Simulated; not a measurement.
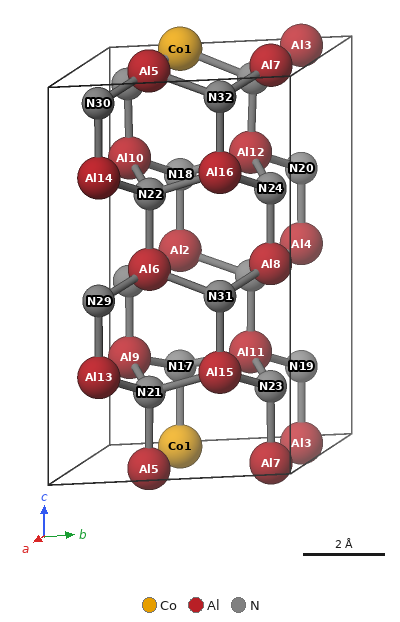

Fig. 1: The input geometry (ball-and-stick view of the cell of the calculation, seen slightly off an axis; atoms are numbered from 1 in the order of the input).

# Al₁₅CoN₁₆ (charge −1): field-gradient calculation (part 1 of 2)

- system: Al₁₅CoN₁₆ (defect cell, 32 atoms in the cell, total charge −1)
- method: DFT, PBE, plane waves, PAW, spin-polarised

Figures and captions count atoms from 1; the log counts them from 0 in places.

## The program's output
```
Engine: dft, x86_64-unknown-linux-gnu
Pseudopotentials: kind: paw
Pseudopotential: Co, paw, valence charge 17, recommended cutoff 420 eV (normal), Co.paw
Pseudopotential: Al, paw, valence charge 3, recommended cutoff 420 eV (normal), Al.paw
Pseudopotential: N, paw, valence charge 5, recommended cutoff 420 eV (normal), N.paw
Functional definition: PBE
  parameter kappa = 0.804
  parameter beta = 0.06672455060314922
  exchange = pbe_x(kappa = kappa, mu = beta*pi^2/3)
  correlation = pbe_c(beta = beta)
Crystal: 32 atoms, lattice volume = 334.422 Å³
Basis set: ecut = 420 eV, 6537 PW (Γ), exchange–correlation on 90×90×144 points (8 copies of the dense FFT grid, shifted against one another)
Bands: 105, of which v1, the nominal top of the filled ones, is band 72 counted from 1 (71 counted from 0)
Symmetry: 1 space group operations
Space group: P1 (ITA 1), of the structure as read, at distance tolerance 6.9e-5 Å
Magnetic group: BNS 1.1 (UNI 1), of the structure as read, at distance tolerance 6.9e-5 Å
k-points: 10 of 18 (time reversal used)
Non-local potential: Co, projectors of the file, l = 0: 3, l = 1: 2, l = 2: 3, l = 3: 1
Non-local potential: Al, projectors of the file, l = 0: 2, l = 1: 2, l = 2: 1
Non-local potential: N, projectors of the file, l = 0: 2, l = 1: 2, l = 2: 1
PAW form: soft (Blöchl's): semilocal exchange-correlation on the pseudo side does not see the compensation charge
PAW one-centre angular grid: Co, 590 points (default); XC on 64 Gauss nodes
PAW one-centre angular grid: Al, 110 points (default); XC on 64 Gauss nodes
PAW one-centre angular grid: N, 110 points (default); XC on 64 Gauss nodes
Initial density: superposition of atomic densities (chi_scale 0.1, normalization cell, long waves kept (reshape's long-wave potential 0.47 eV rms))
Starting moments: Σ|m| = 3 μB on 1 of 32 sites
Initial wavefunctions: pseudopotential atomic-orbital guess
Functional: x = pbe(κ = 0.804, μ = 0.2195149727645171), c = pbe(β = 0.06672455060314922)
SCF iter   1: F=—  HF=-19381.052873 eV  |F-HF|=—  |Δ(HF+E_count)|=         —  Δρ=6.90e-2 (↑6.56e-2 ↓6.90e-2)  dr2=7.01e1  dr2_m=3.87e-1  M=3.000 μB ∫|m|=3.006 μB  β_m=0.30  ethr=3.10e-3  ⟨swp⟩=6.0  Hψ=8772  notcnv=0  defer=181
Mixer restart at iter 1: flushing history
preconditioner: auto → Resta (q_TF=auto, 2.368 Å⁻¹)  ε∞=4.0  [insulator: Δε(μ)=0.637 eV  Ē_g=13.684 eV  σ=0.010 eV  W_gap=1.00  n_scr=72 (ndim 8)  ℏωp=23.6 eV  f_vac=0.000  D(μ)=0.00/eV (n_scr^D=0)  ε∞_Penn≈4.0]
spin=Collinear: Resta preconditioning applied to the charge; magnetization (m = ρ↑ − ρ↓) channel mixes plain (no charge-response kernel on spin).
SCF iter   2: F=—  HF=-19366.853253 eV  |F-HF|=—  |Δ(HF+E_count)|=    1.42e1  Δρ=3.55e-2 (↑3.22e-2 ↓3.55e-2)  dr2=1.79e1  dr2_m=2.62e-1  M=3.000 μB ∫|m|=3.006 μB  β_m=0.44  ethr=3.10e-3  ⟨swp⟩=2.8  Hψ=4005  notcnv=0  defer=563
SCF iter   3: F=—  HF=-19362.802467 eV  |F-HF|=—  |Δ(HF+E_count)|=    4.05e0  Δρ=1.62e-2 (↑1.35e-2 ↓1.62e-2)  dr2=1.72e0  dr2_m=9.44e-2  M=3.000 μB ∫|m|=3.009 μB  β_m=0.64  ethr=3.10e-3  ⟨swp⟩=2.5  Hψ=3922  notcnv=0  defer=541
SCF iter   4: F=—  HF=-19362.911007 eV  |F-HF|=—  |Δ(HF+E_count)|=   1.09e-1  Δρ=1.28e-2 (↑1.28e-2 ↓1.22e-2)  dr2=1.20e0  dr2_m=2.98e-3  M=3.000 μB ∫|m|=3.018 μB  β_m=0.50  ethr=1.21e-3  ⟨swp⟩=2.5  Hψ=4009  notcnv=0  defer=541
SCF iter   5: F=—  HF=-19362.717378 eV  |F-HF|=—  |Δ(HF+E_count)|=   1.94e-1  Δρ=1.79e-3 (↑1.22e-3 ↓1.79e-3)  dr2=2.03e-2  dr2_m=1.02e-3  M=3.000 μB ∫|m|=3.018 μB  β_m=0.70  ethr=8.38e-4  ⟨swp⟩=2.1  Hψ=3976  notcnv=0  defer=542
SCF iter   6: F=—  HF=-19362.727919 eV  |F-HF|=—  |Δ(HF+E_count)|=         —  Δρ=1.32e-3 (↑9.42e-4 ↓1.32e-3)  dr2=1.24e-2  dr2_m=1.93e-4  M=3.000 μB ∫|m|=3.018 μB  β_m=0.70  ethr=1.42e-5  ⟨swp⟩=3.0  Hψ=3979  notcnv=0  defer=542
SCF iter   7: F=—  HF=-19362.731176 eV  |F-HF|=—  |Δ(HF+E_count)|=   3.26e-3  Δρ=2.25e-4 (↑2.25e-4 ↓1.93e-4)  dr2=5.22e-4  dr2_m=6.07e-6  M=3.000 μB ∫|m|=3.018 μB  β_m=0.79  ethr=8.64e-6  ⟨swp⟩=2.0  Hψ=3658  notcnv=0  defer=542
SCF iter   8: F=—  HF=-19362.731746 eV  |F-HF|=—  |Δ(HF+E_count)|=   5.70e-4  Δρ=2.00e-4 (↑9.11e-5 ↓2.00e-4)  dr2=1.89e-4  dr2_m=1.16e-5  M=3.000 μB ∫|m|=3.018 μB  β_m=0.89  ethr=3.65e-7  ⟨swp⟩=2.0  Hψ=3639  notcnv=0  defer=542
SCF iter   9: F=—  HF=-19362.731779 eV  |F-HF|=—  |Δ(HF+E_count)|=   3.29e-5  Δρ=6.42e-5 (↑5.43e-5 ↓6.42e-5)  dr2=3.89e-5  dr2_m=2.91e-7  M=3.000 μB ∫|m|=3.018 μB  β_m=0.74  ethr=1.32e-7  ⟨swp⟩=2.3  Hψ=3441  notcnv=0  defer=542
SCF iter  10: F=—  HF=-19362.730186 eV  |F-HF|=—  |Δ(HF+E_count)|=   1.59e-3  Δρ=2.26e-5 (↑1.18e-5 ↓2.26e-5)  dr2=2.95e-6  dr2_m=1.35e-7  M=3.000 μB ∫|m|=3.018 μB  β_m=0.75  ethr=2.72e-8  ⟨swp⟩=2.0  Hψ=3530  notcnv=0  defer=542
SCF iter  11: F=—  HF=-19362.730187 eV  |F-HF|=—  |Δ(HF+E_count)|=   8.22e-7  Δρ=1.25e-5 (↑7.44e-6 ↓1.25e-5)  dr2=9.29e-7  dr2_m=2.53e-8  M=3.000 μB ∫|m|=3.018 μB  β_m=0.88  ethr=2.07e-9  ⟨swp⟩=2.0  Hψ=2170  notcnv=0  defer=542
SCF iter  12: F=—  HF=-19362.730187 eV  |F-HF|=—  |Δ(HF+E_count)|=   6.69e-8  Δρ=1.49e-6 (↑1.43e-6 ↓1.49e-6)  dr2=2.76e-8  dr2_m=1.18e-10  M=3.000 μB ∫|m|=3.018 μB  β_m=0.78  ethr=6.50e-10  ⟨swp⟩=2.0  Hψ=3530  notcnv=0  defer=542
SCF iter  13: F=-19362.730187 eV  HF=-19362.730187 eV  |F-HF|=1.17e-8  |Δ(HF+E_count)|=   4.61e-9  Δρ=1.56e-6 (↑8.98e-7 ↓1.56e-6)  dr2=1.54e-8  dr2_m=4.60e-10  M=3.000 μB ∫|m|=3.018 μB  ethr=1.93e-11  ⟨swp⟩=15.4  Hψ=13057  notcnv=0
SCF 1 converged in 13 iterations: F = -19362.730187 eV  dr2 = 1.54e-8
  greatest PAW one-centre occupation: 1.003 electrons in one spin orbital (limit 2), on the Co atom at site 0 (counted from 0), in its partial waves of l = 1
```

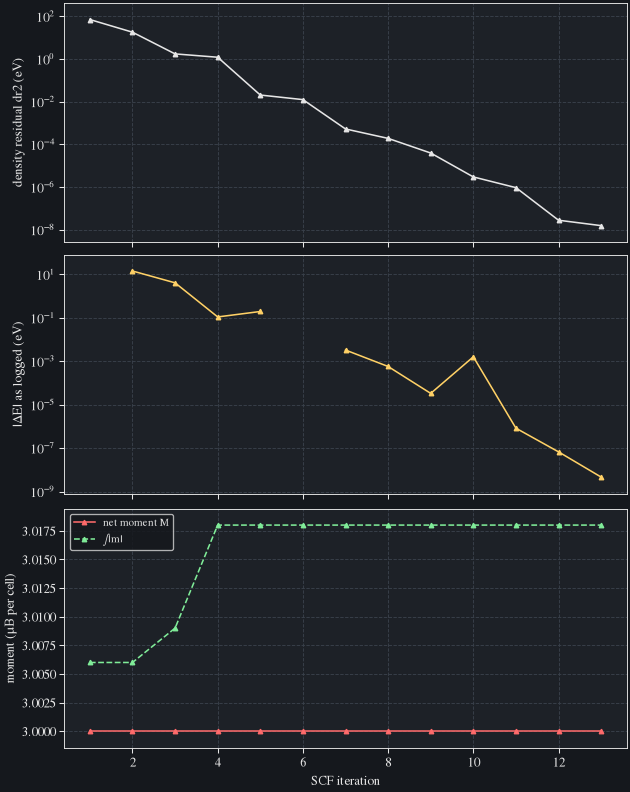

Fig. 2: Convergence of the self-consistent field: density residual dr2, size of the energy change and magnetic moment against the SCF iteration. The residual falls at every step. The net moment stays at 3.0 μB per cell.

```
SCF converged after 13 iterations
Magnetization: 3.0000 μB (73.0000 up, 70.0000 down)
Absolute magnetization: 3.0169 μB (∫|ρ↑−ρ↓|, with the PAW one-centre terms)
Spin contamination: 0.0089 ħ² per cell (⟨S²⟩ above its minimum at these occupations)
Per-site moments (μB) at R_I (Å): [(2.1192579465669903, 0.8162284996389055), (0.0006269868131336034, 0.7812324595616067), (0.002919503014839176, 0.7670003531519037), (0.00030133240045951415, 0.7765729835668752), (0.0029165905239409715, 0.7670018933288454), (0.0003015606843584201, 0.7765754001545832), (0.0029175074335599208, 0.7669940843356694), (0.0003014766036091233, 0.7765722031302889), (0.001157878545452339, 0.7610669117888074), (0.001321969201728603, 0.7669624785633767), (0.0011577806503072297, 0.7610702848143286), (0.0013222254373751006, 0.7669581874198403), (0.0011581327253257078, 0.761056634429939), (0.0013214716832745665, 0.7669693711472232), (0.00014471361631149076, 0.7780404501216946), (0.0001641415547829172, 0.7801136872749942), (0.05643794012331501, 0.761056634429939), (0.006249666857595454, 0.784414475989295), (1.6268970380128184e-5, 0.7780404501216946), (0.0036110856694666297, 0.7780342541896622), (1.712607313604073e-5, 0.778043266096853), (0.0036107107407642725, 0.778037380105299), (1.6788359493985486e-5, 0.7780414159627913), (0.003610929628221203, 0.7780371249054427), (0.0035073095505982884, 0.7765729835668752), (0.0798996559684067, 0.7669624785633767), (0.003506329922752533, 0.7765771629599443), (0.07989124228954059, 0.7669581874198403), (0.00350911576791613, 0.7765722031302889), (0.07991590391477557, 0.7669693711472232), (0.0011763775394851503, 0.7818441548330886), (0.0009092724040032948, 0.7819536660369166)]
Free energy (F): -19362.730187 eV
Harris-Foulkes:  -19362.730187 eV  (|F-HF|=1.17e-8)
Internal energy: -19362.730187 eV  (E = F + TS)
E sigma→0 (E₀):  -19362.730187 eV
Fermi energy:    10.083735 eV
--- Per-component energies (eV) ---
  E_band       = -131.002414
  E_kinetic    = 2989.599295
  E_local      = -8723.239259  (includes V_loc(G=0)·N_el)
  E_nonlocal   = 1343.062965
  E_hartree    = 3517.079623
  E_xc         = -1755.139448
  E_vxc        = -1911.914595  (∫ρ·V_xc dr)
  E_paw        = -10574.914893  (= ΣΔE_a)
  E_vpaw       = -862.660871  (= ΣTr[D̂ρ^β])
  E_aug_tail   = 0.001673  (compensation charges beyond the density's cutoff)
  E_ewald      = -6159.180141
  E_smearing   = -0.000000  (= −TS)
  E_closure    = 0.000000  (closes the sum)
  E_deformation_potential = -17.342967  (in the stress; not in F)
  Σ components = -19362.730187   (vs F -19362.730187, Δ=0.00e0)
--- Forces (eV/Å), atoms counted from 1 ---
  atom   1  Co    -0.00158099    -0.00198085    -0.00172922
  atom   2  Al     0.00003883     0.00025397    -0.02723605
  atom   3  Al    -0.00046723     0.00017097     0.00107468
  atom   4  Al     0.00468112     0.00266905     0.00057570
  atom   5  Al     0.00046659     0.00053817     0.00160778
  atom   6  Al     0.00016469    -0.00512962     0.00014191
  atom   7  Al     0.00076669     0.00032282     0.00129756
  atom   8  Al    -0.00446200     0.00270253     0.00034217
  atom   9  Al    -0.00752873     0.00424507    -0.00587756
  atom  10  Al    -0.00307313     0.00165045    -0.01257092
  atom  11  Al    -0.00002176    -0.00835521    -0.00592920
  atom  12  Al    -0.00001904    -0.00356198    -0.01221428
  atom  13  Al     0.00774216     0.00443639    -0.00576647
  atom  14  Al     0.00303049     0.00167910    -0.01325247
  atom  15  Al    -0.00016951    -0.00027726    -0.00153570
  atom  16  Al    -0.00012083    -0.00008581    -0.00772742
  atom  17  N      0.00077637     0.00085361     0.00222075
  atom  18  N     -0.00012368    -0.00002573     0.00242847
  atom  19  N      0.00204799     0.00127429    -0.00481059
  atom  20  N      0.00370007     0.00229070     0.00617424
  atom  21  N      0.00018875    -0.00192324    -0.00506462
  atom  22  N      0.00002888    -0.00405810     0.00623649
  atom  23  N     -0.00165360     0.00124672    -0.00496937
  atom  24  N     -0.00351221     0.00221050     0.00616414
  atom  25  N      0.00334690    -0.00182567     0.00933877
  atom  26  N      0.00450598    -0.00286499     0.01460555
  atom  27  N      0.00007550     0.00392096     0.00915873
  atom  28  N     -0.00014251     0.00471067     0.01485923
  atom  29  N     -0.00326986    -0.00188038     0.00932293
  atom  30  N     -0.00554720    -0.00326153     0.01426420
  atom  31  N      0.00012610    -0.00000999     0.00027715
  atom  32  N      0.00000219     0.00006105     0.00842301
  max |Σ_I F_I| component: 1.70e-4 eV/Å
--- Stress (GPa, compression-positive) ---
        2.360042       0.000206      -0.000885
        0.000205       2.359394      -0.001057
       -0.000885      -0.001064       3.014477
  P = ⅓ Tr σ = 2.5780 GPa (25.780 kbar)
--- PAW observables at the nuclei: V_zz in 10²¹ V/m², potentials from the cell's mean, atoms counted from 1 ---
  atom   1  Co V_zz =    -0.526864   η = 0.0171   by run symmetry: allowed   C_q = -5.3506 MHz
            electrostatic potential = -3385.145127 V   contact ρ = 114684.831782 e/Å³   contact ρ_s (e/Å³): all electrons -1.899093, valence +3.787744
  atom   2  Al V_zz =    +0.555815   η = 0.0007   by run symmetry: allowed   C_q = +1.9702 MHz
            electrostatic potential = -1231.194167 V   contact ρ = 10081.657924 e/Å³   contact ρ_s (e/Å³): all electrons +0.016755, valence +0.016675
  atom   3  Al V_zz =    +1.321202   η = 0.0534   by run symmetry: allowed   C_q = +4.6834 MHz
            electrostatic potential = -1231.772320 V   contact ρ = 10081.801268 e/Å³   contact ρ_s (e/Å³): all electrons +0.067613, valence +0.066695
  atom   4  Al V_zz =    +0.266748   η = 0.3646   by run symmetry: allowed   C_q = +0.9456 MHz
            electrostatic potential = -1231.300162 V   contact ρ = 10081.723151 e/Å³   contact ρ_s (e/Å³): all electrons +0.011497, valence +0.011522
  atom   5  Al V_zz =    +1.321420   η = 0.0502   by run symmetry: allowed   C_q = +4.6841 MHz
            electrostatic potential = -1231.772288 V   contact ρ = 10081.801215 e/Å³   contact ρ_s (e/Å³): all electrons +0.067472, valence +0.066553
  atom   6  Al V_zz =    +0.266659   η = 0.3644   by run symmetry: allowed   C_q = +0.9452 MHz
            electrostatic potential = -1231.299980 V   contact ρ = 10081.723112 e/Å³   contact ρ_s (e/Å³): all electrons +0.011509, valence +0.011534
  atom   7  Al V_zz =    +1.321214   η = 0.0513   by run symmetry: allowed   C_q = +4.6834 MHz
            electrostatic potential = -1231.772279 V   contact ρ = 10081.801227 e/Å³   contact ρ_s (e/Å³): all electrons +0.067522, valence +0.066603
  atom   8  Al V_zz =    +0.266742   η = 0.3645   by run symmetry: allowed   C_q = +0.9455 MHz
            electrostatic potential = -1231.300069 V   contact ρ = 10081.723130 e/Å³   contact ρ_s (e/Å³): all electrons +0.011505, valence +0.011530
  atom   9  Al V_zz =    -1.318834   η = 0.9435   by run symmetry: allowed   C_q = -4.6750 MHz
            electrostatic potential = -1231.473071 V   contact ρ = 10081.671014 e/Å³   contact ρ_s (e/Å³): all electrons +0.042081, valence +0.042090
  atom  10  Al V_zz =    -0.860632   η = 0.0077   by run symmetry: allowed   C_q = -3.0507 MHz
            electrostatic potential = -1231.450860 V   contact ρ = 10081.769340 e/Å³   contact ρ_s (e/Å³): all electrons +0.031804, valence +0.031679
  atom  11  Al V_zz =    -1.318991   η = 0.9428   by run symmetry: allowed   C_q = -4.6755 MHz
            electrostatic potential = -1231.472943 V   contact ρ = 10081.670890 e/Å³   contact ρ_s (e/Å³): all electrons +0.042090, valence +0.042099
  atom  12  Al V_zz =    -0.860153   η = 0.0064   by run symmetry: allowed   C_q = -3.0490 MHz
            electrostatic potential = -1231.450996 V   contact ρ = 10081.769284 e/Å³   contact ρ_s (e/Å³): all electrons +0.031820, valence +0.031696
  atom  13  Al V_zz =    -1.318696   η = 0.9443   by run symmetry: allowed   C_q = -4.6745 MHz
            electrostatic potential = -1231.473294 V   contact ρ = 10081.671266 e/Å³   contact ρ_s (e/Å³): all electrons +0.042070, valence +0.042079
  atom  14  Al V_zz =    -0.861252   η = 0.0098   by run symmetry: allowed   C_q = -3.0529 MHz
            electrostatic potential = -1231.450627 V   contact ρ = 10081.769419 e/Å³   contact ρ_s (e/Å³): all electrons +0.031772, valence +0.031647
  atom  15  Al V_zz =    +0.790086   η = 0.0006   by run symmetry: allowed   C_q = +2.8007 MHz
            electrostatic potential = -1231.260713 V   contact ρ = 10081.706578 e/Å³   contact ρ_s (e/Å³): all electrons +0.008833, valence +0.008871
  atom  16  Al V_zz =    +0.152444   η = 0.0014   by run symmetry: allowed   C_q = +0.5404 MHz
            electrostatic potential = -1231.308571 V   contact ρ = 10081.717549 e/Å³   contact ρ_s (e/Å³): all electrons +0.003802, valence +0.003851
  atom  17  N  V_zz =    +0.631484   η = 0.0018   by run symmetry: allowed   C_q = +0.3121 MHz
            electrostatic potential = -517.053278 V   contact ρ = 1412.840349 e/Å³   contact ρ_s (e/Å³): all electrons +0.232278, valence +0.298166
  atom  18  N  V_zz =    -0.195138   η = 0.0012   by run symmetry: allowed   C_q = -0.0964 MHz
            electrostatic potential = -516.779542 V   contact ρ = 1412.717012 e/Å³   contact ρ_s (e/Å³): all electrons +0.037736, valence +0.044237
  atom  19  N  V_zz =    +0.119407   η = 0.4857   by run symmetry: allowed   C_q = +0.0590 MHz
            electrostatic potential = -516.735582 V   contact ρ = 1412.637373 e/Å³   contact ρ_s (e/Å³): all electrons -0.008982, valence -0.008813
  atom  20  N  V_zz =    -0.273003   η = 0.0015   by run symmetry: allowed   C_q = -0.1349 MHz
            electrostatic potential = -516.770419 V   contact ρ = 1412.687757 e/Å³   contact ρ_s (e/Å³): all electrons +0.031975, valence +0.035555
  atom  21  N  V_zz =    +0.120588   η = 0.4802   by run symmetry: allowed   C_q = +0.0596 MHz
            electrostatic potential = -516.735817 V   contact ρ = 1412.637291 e/Å³   contact ρ_s (e/Å³): all electrons -0.008976, valence -0.008807
  atom  22  N  V_zz =    -0.272680   η = 0.0017   by run symmetry: allowed   C_q = -0.1348 MHz
            electrostatic potential = -516.770271 V   contact ρ = 1412.687902 e/Å³   contact ρ_s (e/Å³): all electrons +0.031982, valence +0.035561
  atom  23  N  V_zz =    +0.120194   η = 0.4826   by run symmetry: allowed   C_q = +0.0594 MHz
```

Cost: the run behind this (32 atoms in its input) took 33 s (wall time) on 4 threads of Intel Xeon 6975P-C (Granite Rapids), with a peak memory of 1.3 GiB. Launch command: `dft run input.yaml --threads 4 --pin off --max-ram 8192MiB --backend cpu --events-out ev --progress --plain --runs-dir out`. The host was shared, and the program was a development build.
